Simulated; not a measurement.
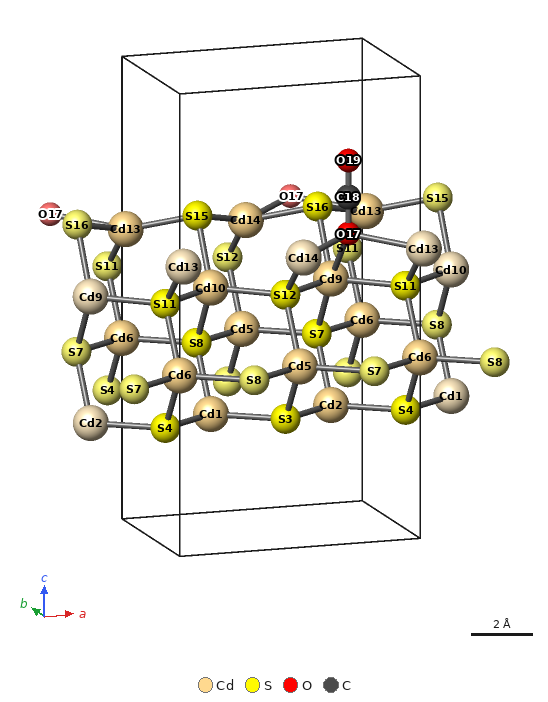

Figure 1. The input geometry (ball-and-stick view of the cell of the calculation, with the vacuum cut short, seen slightly off an axis; neighbours outside the cell are drawn fainter; atoms are numbered from 1 in the order of the input). An atom can appear more than once, as a periodic image.

## Geometry relaxation of Cd8CS8O2 (part 1 of 3)

System: Cd8CS8O2 (slab, 19 atoms in the cell).
Method: DFT PBE, scalar-relativistic, plane waves, PAW, no spin polarisation.

The structure derives from an entry of the Crystallography Open Database. The input holds or restrains some coordinates. Forces given for the steps count only the free coordinates. It belongs to a series of runs on one base structure; here: 1 CO2 a cell, donor, over a hollow Cd-Cd-S site. Figures and captions count atoms from 1; the log counts them from 0 in places.

What the program printed:
```
Engine: dft, x86_64-unknown-linux-gnu
Pseudopotentials: kind: paw
Pseudopotential: Cd, paw, valence charge 20, recommended cutoff 420 eV (normal), Cd.paw
Pseudopotential: S, paw, valence charge 6, recommended cutoff 420 eV (normal), S.paw
Pseudopotential: O, paw, valence charge 6, recommended cutoff 420 eV (normal), O.paw
Pseudopotential: C, paw, valence charge 4, recommended cutoff 420 eV (normal), C.paw
Functional definition: PBE
  parameter kappa = 0.804
  parameter beta = 0.06672455060314922
  exchange = pbe_x(kappa = kappa, mu = beta*pi^2/3)
  correlation = pbe_c(beta = beta)
Crystal: 19 atoms, lattice volume = 1329.151 Å³
Basis set: ecut = 420 eV, 25899 PW (Γ), exchange–correlation on 120×80×360 points (8 copies of the dense FFT grid, shifted against one another)
Bands: 135, of which v1, the nominal top of the filled ones, is band 112 counted from 1 (111 counted from 0)
Symmetry: 2 space group operations
Space group: Pm (ITA 6), of the structure as read, at distance tolerance 1.1e-4 Å
k-points: 4 of 6 (time reversal used)
Non-local potential: Cd, projectors of the file, l = 0: 3, l = 1: 2, l = 2: 2, l = 3: 1
Non-local potential: S, projectors of the file, l = 0: 2, l = 1: 2, l = 2: 2
Non-local potential: O, projectors of the file, l = 0: 2, l = 1: 2, l = 2: 1
Non-local potential: C, projectors of the file, l = 0: 2, l = 1: 2, l = 2: 1
PAW form: soft (Blöchl's): semilocal exchange-correlation on the pseudo side does not see the compensation charge
PAW one-centre angular grid: Cd, 590 points (default); XC on 64 Gauss nodes
PAW one-centre angular grid: S, 110 points (default); XC on 64 Gauss nodes
PAW one-centre angular grid: O, 110 points (default); XC on 64 Gauss nodes
PAW one-centre angular grid: C, 110 points (default); XC on 64 Gauss nodes
Initial density: superposition of atomic densities (neutral atoms: chi_scale 0, normalization atom), corrected by the library's trained network
Initial wavefunctions: pseudopotential atomic-orbital guess
Functional: x = pbe(κ = 0.804, μ = 0.2195149727645171), c = pbe(β = 0.06672455060314922)
SCF iter   1: F=—  HF=-74642.838995 eV  |F-HF|=—  |Δ(HF+E_count)|=         —  Δρ=2.04e-3  dr2=1.95e-1  ethr=1.77e-3  p=-0.264 e·Å  D=-3.59e-2 V/Å  ΔV_dip=0.96 eV  dr2_dipole=2.49e-2  V_vac-E_F(+/−)=5.51/4.55 eV  ⟨swp⟩=7.8  Hψ=2364  notcnv=0  defer=33
efield: sawtooth ramp at fractional position 0.9406 (placed from the atoms, in the widest stretch of the axis that holds none; the zero of the levels goes with the place), width 0.0400; the density the first Hamiltonian is built on has a dipole p = -0.264 e·Å; the dipole correction subtracts the counter field D = -3.59e-2 V/Å, which shifts the + side's vacuum level by +0.96 eV against the − side's; the planar-averaged density in the ramp window peaks in size at 1.1e-6 e/Å³
preconditioner: auto → Resta (q_TF=auto, 2.028 Å⁻¹)  ε∞=2.4  [insulator: Δε(μ)=1.236 eV  Ē_g=10.588 eV  σ=0.050 eV  W_gap=1.00  n_scr=182 (ndim 8)  ℏωp=12.7 eV  f_vac=0.646  D(μ)=0.00/eV (n_scr^D=0)  ε∞_Penn≈2.4  vacuum switching on, ρ_ref=8.1e-3 e/Å³]
SCF iter   2: F=—  HF=-74642.815637 eV  |F-HF|=—  |Δ(HF+E_count)|=   2.34e-2  Δρ=1.86e-3  dr2=5.79e-2  ethr=8.69e-5  p=-0.140 e·Å  D=-1.91e-2 V/Å  ΔV_dip=0.51 eV  dr2_dipole=9.90e-4  V_vac-E_F(+/−)=5.29/4.78 eV  ⟨swp⟩=2.8  Hψ=975  notcnv=0  defer=67
SCF iter   3: F=—  HF=-74642.806996 eV  |F-HF|=—  |Δ(HF+E_count)|=   8.64e-3  Δρ=6.11e-4  dr2=7.40e-3  ethr=2.59e-5  p=-0.156 e·Å  D=-2.13e-2 V/Å  ΔV_dip=0.57 eV  dr2_dipole=2.42e-5  V_vac-E_F(+/−)=5.29/4.72 eV  ⟨swp⟩=2.0  Hψ=818  notcnv=0  defer=67
SCF iter   4: F=—  HF=-74642.806928 eV  |F-HF|=—  |Δ(HF+E_count)|=   6.81e-5  Δρ=3.53e-4  dr2=1.81e-3  ethr=3.30e-6  p=-0.164 e·Å  D=-2.23e-2 V/Å  ΔV_dip=0.60 eV  dr2_dipole=2.29e-4  V_vac-E_F(+/−)=5.31/4.71 eV  ⟨swp⟩=2.0  Hψ=847  notcnv=0  defer=67
SCF iter   5: F=—  HF=-74642.806932 eV  |F-HF|=—  |Δ(HF+E_count)|=   3.58e-6  Δρ=9.68e-5  dr2=1.41e-4  ethr=8.07e-7  p=-0.152 e·Å  D=-2.07e-2 V/Å  ΔV_dip=0.55 eV  dr2_dipole=7.09e-6  V_vac-E_F(+/−)=5.27/4.72 eV  ⟨swp⟩=2.0  Hψ=792  notcnv=0  defer=67
SCF iter   6: F=-74642.806958 eV  HF=-74642.806959 eV  |F-HF|=1.17e-6  |Δ(HF+E_count)|=   2.74e-5  Δρ=3.62e-5  dr2=1.80e-5  ethr=1.79e-8  p=-0.153 e·Å  D=-2.08e-2 V/Å  ΔV_dip=0.56 eV  dr2_dipole=3.38e-7  V_vac-E_F(+/−)=5.27/4.72 eV  ⟨swp⟩=26.0  Hψ=5621  notcnv=0
SCF 1 converged in 6 iterations: F = -74642.806958 eV  dr2 = 1.80e-5
  greatest PAW one-centre occupation: 1.000 electrons in one spin orbital (limit 2), on the Cd atom at site 13 (counted from 0), in its partial waves of l = 0
relax step   1: F+E_penalty+E_count = -74642.80695811 eV  Δ(F+E_penalty+E_count) = +0.000e0 eV  max|allowed force component| = 5.780e0 eV/Å  Δτ_max = 0.0000 Å  (6 SCF iters, dr2 threshold 4.00e-5 eV, accepted)
Initial density: handed on by an earlier stage of this run
Initial wavefunctions: those handed on with the density
iter 1 solved again at ethr=1.38e-4 eV; its pass at ethr=3.10e-3 eV (dr2=3.10e-1 eV) is discarded
SCF iter   1: F=—  HF=-74643.652492 eV  |F-HF|=—  |Δ(HF+E_count)|=         —  Δρ=7.59e-3  dr2=3.17e-1  ethr=1.38e-4  p=-0.153 e·Å  D=-2.08e-2 V/Å  ΔV_dip=0.56 eV  dr2_dipole=5.53e-8  V_vac-E_F(+/−)=5.27/4.71 eV  ⟨swp⟩=2.0  Hψ=1906  notcnv=0  defer=72
efield: sawtooth ramp at fractional position 0.9406 (handed on by an earlier solve), width 0.0400; the density the first Hamiltonian is built on has a dipole p = -0.153 e·Å; the dipole correction subtracts the counter field D = -2.08e-2 V/Å, which shifts the + side's vacuum level by +0.56 eV against the − side's; the planar-averaged density in the ramp window peaks in size at 4.7e-7 e/Å³
preconditioner: auto → Resta (q_TF=auto, 2.028 Å⁻¹)  ε∞=2.4  [insulator: Δε(μ)=1.298 eV  Ē_g=10.680 eV  σ=0.050 eV  W_gap=1.00  n_scr=182 (ndim 8)  ℏωp=12.7 eV  f_vac=0.646  D(μ)=0.00/eV (n_scr^D=0)  ε∞_Penn≈2.4  vacuum switching on, ρ_ref=8.3e-3 e/Å³]
SCF iter   2: F=—  HF=-74643.574883 eV  |F-HF|=—  |Δ(HF+E_count)|=   7.76e-2  Δρ=3.44e-3  dr2=5.50e-2  ethr=1.38e-4  p=-0.151 e·Å  D=-2.05e-2 V/Å  ΔV_dip=0.55 eV  dr2_dipole=1.20e-4  V_vac-E_F(+/−)=5.26/4.71 eV  ⟨swp⟩=2.2  Hψ=808  notcnv=0  defer=72
SCF iter   3: F=—  HF=-74643.572283 eV  |F-HF|=—  |Δ(HF+E_count)|=   2.60e-3  Δρ=1.60e-3  dr2=2.87e-2  ethr=2.46e-5  p=-0.171 e·Å  D=-2.32e-2 V/Å  ΔV_dip=0.62 eV  dr2_dipole=7.77e-4  V_vac-E_F(+/−)=5.33/4.71 eV  ⟨swp⟩=3.0  Hψ=918  notcnv=0  defer=75
SCF iter   4: F=—  HF=-74643.567145 eV  |F-HF|=—  |Δ(HF+E_count)|=   5.14e-3  Δρ=5.09e-4  dr2=2.44e-3  ethr=1.28e-5  p=-0.151 e·Å  D=-2.06e-2 V/Å  ΔV_dip=0.55 eV  dr2_dipole=7.63e-5  V_vac-E_F(+/−)=5.27/4.72 eV  ⟨swp⟩=3.0  Hψ=778  notcnv=0  defer=75
SCF iter   5: F=—  HF=-74643.567009 eV  |F-HF|=—  |Δ(HF+E_count)|=   1.36e-4  Δρ=2.02e-4  dr2=3.80e-4  ethr=1.09e-6  p=-0.158 e·Å  D=-2.15e-2 V/Å  ΔV_dip=0.58 eV  dr2_dipole=1.02e-5  V_vac-E_F(+/−)=5.29/4.71 eV  ⟨swp⟩=2.0  Hψ=774  notcnv=0  defer=73
SCF iter   6: F=-74643.566983 eV  HF=-74643.566973 eV  |F-HF|=9.50e-6  |Δ(HF+E_count)|=   3.58e-5  Δρ=4.20e-5  dr2=1.45e-5  ethr=4.46e-8  p=-0.156 e·Å  D=-2.12e-2 V/Å  ΔV_dip=0.57 eV  dr2_dipole=7.39e-8  V_vac-E_F(+/−)=5.28/4.72 eV  ⟨swp⟩=22.2  Hψ=5545  notcnv=0
SCF 2 converged in 6 iterations: F = -74643.566983 eV  dr2 = 1.45e-5
relax step   2: F+E_penalty+E_count = -74643.56698273 eV  Δ(F+E_penalty+E_count) = -7.600e-1 eV  max|allowed force component| = 1.991e0 eV/Å  Δτ_max = 0.1987 Å  (6 SCF iters, dr2 threshold 1.00e-4 eV, accepted)
[... from here on the SCF iterations and repeated set-up lines of each step are left out, up to the last step ...]
SCF 3 converged in 6 iterations: F = -74643.816646 eV  dr2 = 1.82e-5
relax step   3: F+E_penalty+E_count = -74643.81664555 eV  Δ(F+E_penalty+E_count) = -2.497e-1 eV  max|allowed force component| = 1.050e0 eV/Å  Δτ_max = 0.1946 Å  (6 SCF iters, dr2 threshold 1.00e-4 eV, accepted)
SCF 4 converged in 6 iterations: F = -74643.991769 eV  dr2 = 4.10e-5
relax step   4: F+E_penalty+E_count = -74643.99176909 eV  Δ(F+E_penalty+E_count) = -1.751e-1 eV  max|allowed force component| = 4.478e-1 eV/Å  Δτ_max = 0.1964 Å  (6 SCF iters, dr2 threshold 1.00e-4 eV, accepted)
SCF 5 converged in 6 iterations: F = -74644.119975 eV  dr2 = 2.43e-5
relax step   5: F+E_penalty+E_count = -74644.11997484 eV  Δ(F+E_penalty+E_count) = -1.282e-1 eV  max|allowed force component| = 3.809e-1 eV/Å  Δτ_max = 0.2000 Å  (6 SCF iters, dr2 threshold 3.65e-5 eV, accepted)
SCF 6 converged in 6 iterations: F = -74644.222092 eV  dr2 = 1.77e-5
relax step   6: F+E_penalty+E_count = -74644.22209233 eV  Δ(F+E_penalty+E_count) = -1.021e-1 eV  max|allowed force component| = 1.766e-1 eV/Å  Δτ_max = 0.1959 Å  (6 SCF iters, dr2 threshold 2.64e-5 eV, accepted)
SCF 7 converged in 7 iterations: F = -74644.297580 eV  dr2 = 4.47e-6
relax step   7: F+E_penalty+E_count = -74644.29758008 eV  Δ(F+E_penalty+E_count) = -7.549e-2 eV  max|allowed force component| = 2.148e-1 eV/Å  Δτ_max = 0.1950 Å  (7 SCF iters, dr2 threshold 6.70e-6 eV, accepted)
SCF 8 converged in 7 iterations: F = -74644.356565 eV  dr2 = 4.20e-6
relax step   8: F+E_penalty+E_count = -74644.35656463 eV  Δ(F+E_penalty+E_count) = -5.898e-2 eV  max|allowed force component| = 1.678e-1 eV/Å  Δτ_max = 0.1950 Å  (7 SCF iters, dr2 threshold 9.91e-6 eV, accepted)
SCF 9 converged in 7 iterations: F = -74644.401244 eV  dr2 = 4.55e-6
relax step   9: F+E_penalty+E_count = -74644.40124390 eV  Δ(F+E_penalty+E_count) = -4.468e-2 eV  max|allowed force component| = 2.464e-1 eV/Å  Δτ_max = 0.1951 Å  (7 SCF iters, dr2 threshold 1.72e-5 eV, accepted)
SCF 10 converged in 6 iterations: F = -74644.434673 eV  dr2 = 3.21e-5
relax step  10: F+E_penalty+E_count = -74644.43467347 eV  Δ(F+E_penalty+E_count) = -3.343e-2 eV  max|allowed force component| = 3.154e-1 eV/Å  Δτ_max = 0.1957 Å  (6 SCF iters, dr2 threshold 3.71e-5 eV, accepted)
SCF 11 converged in 6 iterations: F = -74644.458887 eV  dr2 = 3.12e-5
relax step  11: F+E_penalty+E_count = -74644.45888654 eV  Δ(F+E_penalty+E_count) = -2.421e-2 eV  max|allowed force component| = 2.589e-1 eV/Å  Δτ_max = 0.1977 Å  (6 SCF iters, dr2 threshold 9.95e-5 eV, accepted)
SCF 12 converged in 5 iterations: F = -74644.471561 eV  dr2 = 3.29e-5
relax step  12: F+E_penalty+E_count = -74644.47156125 eV  Δ(F+E_penalty+E_count) = -1.267e-2 eV  max|allowed force component| = 6.744e-1 eV/Å  Δτ_max = 0.1984 Å  (5 SCF iters, dr2 threshold 4.52e-5 eV, accepted)
SCF 13 converged in 6 iterations: F = -74644.489956 eV  dr2 = 5.12e-6
relax step  13: F+E_penalty+E_count = -74644.48995583 eV  Δ(F+E_penalty+E_count) = -1.839e-2 eV  max|allowed force component| = 1.731e-1 eV/Å  Δτ_max = 0.2000 Å  (6 SCF iters, dr2 threshold 1.00e-4 eV, accepted)
SCF 14 converged in 7 iterations: F = -74644.501603 eV  dr2 = 1.80e-6
relax step  14: F+E_penalty+E_count = -74644.50160308 eV  Δ(F+E_penalty+E_count) = -1.165e-2 eV  max|allowed force component| = 5.874e-2 eV/Å  Δτ_max = 0.2000 Å  (7 SCF iters, dr2 threshold 1.97e-6 eV, accepted)
SCF 15 converged in 10 iterations: F = -74644.503149 eV  dr2 = 8.07e-10
relax step  15: F+E_penalty+E_count = -74644.50314905 eV  Δ(F+E_penalty+E_count) = -1.546e-3 eV  max|allowed force component| = 6.761e-1 eV/Å  Δτ_max = 0.1950 Å  (10 SCF iters, accepted)
SCF 16 converged in 6 iterations: F = -74644.514296 eV  dr2 = 3.38e-6
relax step  16: F+E_penalty+E_count = -74644.51429606 eV  Δ(F+E_penalty+E_count) = -1.115e-2 eV  max|allowed force component| = 2.839e-1 eV/Å  Δτ_max = 0.1522 Å  (6 SCF iters, dr2 threshold 5.27e-5 eV, accepted)
SCF 17 converged in 6 iterations: F = -74644.519130 eV  dr2 = 1.16e-5
relax step  17: F+E_penalty+E_count = -74644.51912959 eV  Δ(F+E_penalty+E_count) = -4.834e-3 eV  max|allowed force component| = 9.321e-2 eV/Å  Δτ_max = 0.1953 Å  (6 SCF iters, dr2 threshold 1.42e-5 eV, accepted)
SCF 18 converged in 8 iterations: F = -74644.523136 eV  dr2 = 7.06e-8
relax step  18: F+E_penalty+E_count = -74644.52313562 eV  Δ(F+E_penalty+E_count) = -4.006e-3 eV  max|allowed force component| = 1.069e-1 eV/Å  Δτ_max = 0.1464 Å  (8 SCF iters, accepted)
SCF 19 converged in 11 iterations: F = -74644.522424 eV  dr2 = 5.55e-11
relax step  19: F+E_penalty+E_count = -74644.52242353 eV  Δ(F+E_penalty+E_count) = +7.121e-4 eV  max|allowed force component| = 5.072e-1 eV/Å  Δτ_max = 0.1952 Å  (11 SCF iters, rejected (line search))
SCF 20 converged in 10 iterations: F = -74644.525034 eV  dr2 = 2.02e-10
relax step  20: F+E_penalty+E_count = -74644.52503407 eV  Δ(F+E_penalty+E_count) = -1.898e-3 eV  max|allowed force component| = 4.940e-2 eV/Å  Δτ_max = 0.0875 Å  (10 SCF iters, accepted)
SCF 21 converged in 8 iterations: F = -74644.526592 eV  dr2 = 2.42e-8
relax step  21: F+E_penalty+E_count = -74644.52659228 eV  Δ(F+E_penalty+E_count) = -1.558e-3 eV  max|allowed force component| = 6.859e-2 eV/Å  Δτ_max = 0.0970 Å  (8 SCF iters, accepted)
SCF 22 converged in 8 iterations: F = -74644.527460 eV  dr2 = 8.60e-8
relax step  22: F+E_penalty+E_count = -74644.52745989 eV  Δ(F+E_penalty+E_count) = -8.676e-4 eV  max|allowed force component| = 1.664e-1 eV/Å  Δτ_max = 0.1464 Å  (8 SCF iters, accepted)
SCF 23 converged in 3 iterations: F = -74644.527843 eV  dr2 = 5.95e-6
relax step  23: F+E_penalty+E_count = -74644.52784330 eV  Δ(F+E_penalty+E_count) = -3.834e-4 eV  max|allowed force component| = 6.432e-2 eV/Å  Δτ_max = 0.0072 Å  (3 SCF iters, dr2 threshold 2.77e-5 eV, accepted)
SCF iter   1: F=—  HF=-74644.527953 eV  |F-HF|=—  |Δ(HF+E_count)|=         —  Δρ=6.28e-4  dr2=1.56e-3  ethr=7.43e-6  p=-0.153 e·Å  D=-2.08e-2 V/Å  ΔV_dip=0.56 eV  dr2_dipole=1.39e-6  V_vac-E_F(+/−)=5.25/4.69 eV  ⟨swp⟩=3.0  Hψ=1186  notcnv=0  defer=66
efield: sawtooth ramp at fractional position 0.9406 (handed on by an earlier solve), width 0.0400; the density the first Hamiltonian is built on has a dipole p = -0.153 e·Å; the dipole correction subtracts the counter field D = -2.08e-2 V/Å, which shifts the + side's vacuum level by +0.56 eV against the − side's; the planar-averaged density in the ramp window peaks in size at 1.1e-7 e/Å³
preconditioner: auto → Resta (q_TF=auto, 2.028 Å⁻¹)  ε∞=2.4  [insulator: Δε(μ)=1.310 eV  Ē_g=10.689 eV  σ=0.050 eV  W_gap=1.00  n_scr=182 (ndim 8)  ℏωp=12.7 eV  f_vac=0.633  D(μ)=0.00/eV (n_scr^D=0)  ε∞_Penn≈2.4  vacuum switching on, ρ_ref=8.3e-3 e/Å³]
SCF iter   2: F=—  HF=-74644.527647 eV  |F-HF|=—  |Δ(HF+E_count)|=   3.06e-4  Δρ=3.06e-4  dr2=3.36e-4  ethr=6.97e-7  p=-0.152 e·Å  D=-2.07e-2 V/Å  ΔV_dip=0.55 eV  dr2_dipole=4.48e-7  V_vac-E_F(+/−)=5.25/4.69 eV  ⟨swp⟩=2.0  Hψ=866  notcnv=0  defer=67
SCF iter   3: F=—  HF=-74644.527579 eV  |F-HF|=—  |Δ(HF+E_count)|=   6.83e-5  Δρ=5.49e-5  dr2=4.01e-5  ethr=1.50e-7  p=-0.154 e·Å  D=-2.10e-2 V/Å  ΔV_dip=0.56 eV  dr2_dipole=2.94e-6  V_vac-E_F(+/−)=5.25/4.69 eV  ⟨swp⟩=2.0  Hψ=763  notcnv=0  defer=67
SCF iter   4: F=—  HF=-74644.527971 eV  |F-HF|=—  |Δ(HF+E_count)|=   3.92e-4  Δρ=1.78e-5  dr2=3.75e-6  ethr=1.79e-8  p=-0.153 e·Å  D=-2.08e-2 V/Å  ΔV_dip=0.56 eV  dr2_dipole=4.61e-7  V_vac-E_F(+/−)=5.25/4.69 eV  ⟨swp⟩=3.0  Hψ=789  notcnv=0  defer=67
SCF iter   5: F=—  HF=-74644.527970 eV  |F-HF|=—  |Δ(HF+E_count)|=   1.60e-7  Δρ=6.60e-6  dr2=5.76e-7  ethr=1.67e-9  p=-0.153 e·Å  D=-2.09e-2 V/Å  ΔV_dip=0.56 eV  dr2_dipole=2.03e-8  V_vac-E_F(+/−)=5.25/4.69 eV  ⟨swp⟩=2.8  Hψ=788  notcnv=0  defer=67
SCF iter   6: F=-74644.527970 eV  HF=-74644.527970 eV  |F-HF|=1.02e-8  |Δ(HF+E_count)|=   4.85e-8  Δρ=2.82e-6  dr2=7.36e-8  ethr=4.46e-11  p=-0.153 e·Å  D=-2.09e-2 V/Å  ΔV_dip=0.56 eV  dr2_dipole=1.67e-9  V_vac-E_F(+/−)=5.25/4.69 eV  ⟨swp⟩=16.2  Hψ=4146  notcnv=0
SCF 24 converged in 6 iterations: F = -74644.527970 eV  dr2 = 7.36e-8
relax step  24: F+E_penalty+E_count = -74644.52797043 eV  Δ(F+E_penalty+E_count) = -1.271e-4 eV  max|allowed force component| = 3.446e-3 eV/Å  Δτ_max = 0.0127 Å  (6 SCF iters, accepted)
```

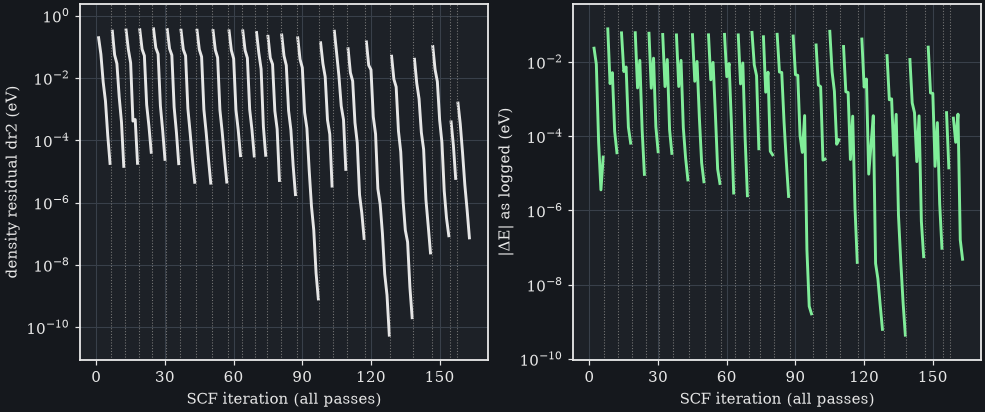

Figure 2. Convergence of the self-consistent field: density residual dr2 and size of the energy change against the SCF iteration. The dotted lines part the SCF passes of the relaxation: geometry steps, rejected trials and re-solves on a re-selected basis. The 24 passes take 3 to 11 iterations each, 163 in all.

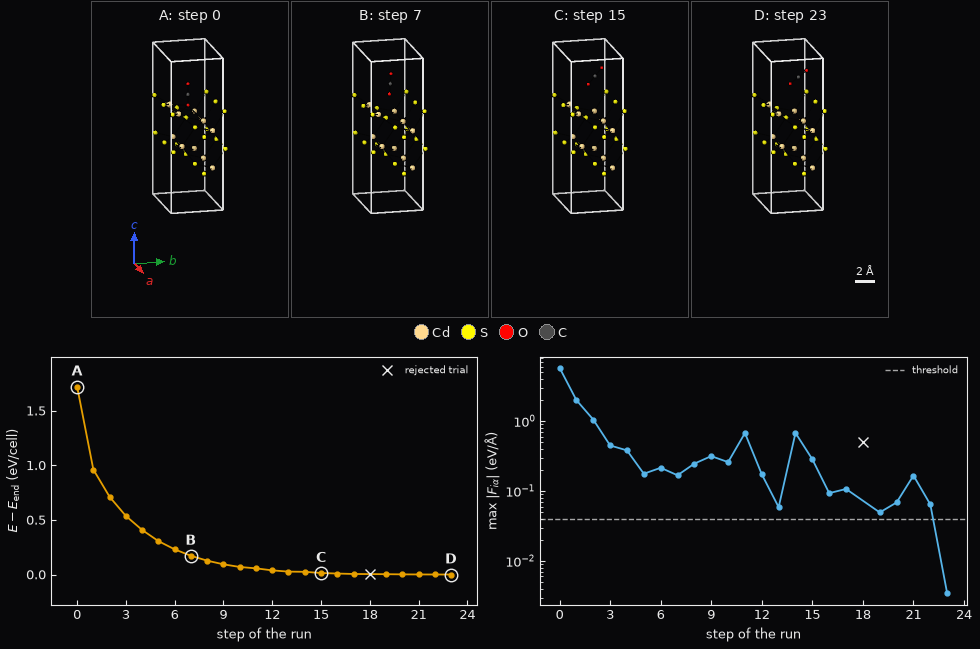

Figure 3. Frames of the restrained relaxation (ball-and-stick view of the cell of the calculation, with the vacuum cut short (origin shifted), with bonded neighbours outside it, seen slightly off an axis) above the curves, on which the letters mark them (the first geometry is step 0 here and step 1 in the log).

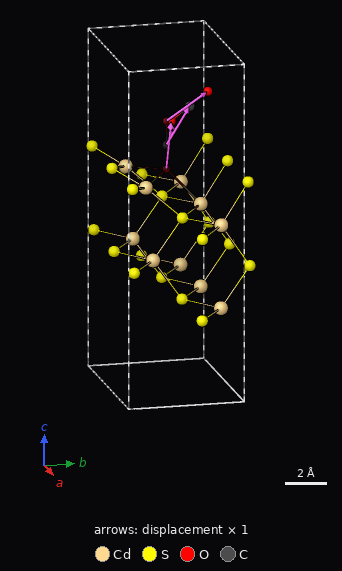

Figure 4. Start (faint) and end (solid) with the displacements as pink arrows, at true length (ball-and-stick view of the cell of the calculation, with the vacuum cut short (origin shifted), with bonded neighbours outside it, seen slightly off an axis). After 23 geometry steps the energy has fallen by 1.721 eV per cell of the calculation. The largest force component goes from 5.8 to 0.0034 eV/Å. The line search rejected the trial step at point 18 (counted from 0) and went back. The atom that moves furthest is O19 (2.54 Å). By element the largest moves are O 2.54 Å, C 2.27 Å, S 0.02 Å, Cd 0.02 Å. The cell stays as it was. Among the contacts that change: Cd9–O17 2.604 → 4.637 Å, Cd13–O17 2.641 → 3.925 Å, C18–O19 1.238 → 1.169 Å, Cd9–S16 2.544 → 2.539 Å. (Atoms are counted from 1 in the order of the input.)

Cost: the PBE relaxation behind this (19 atoms in its input) took 2.9 min of wall time on 4 threads of AMD EPYC 9R45 (Zen 5), with a peak memory of 2.9 GiB. The command was `dft run input.yaml --threads 4 --pin off --max-ram 10240MiB --backend cpu --events-out ev --progress --plain --runs-dir out`. The host was shared, so the time is rough. The program was a development build.
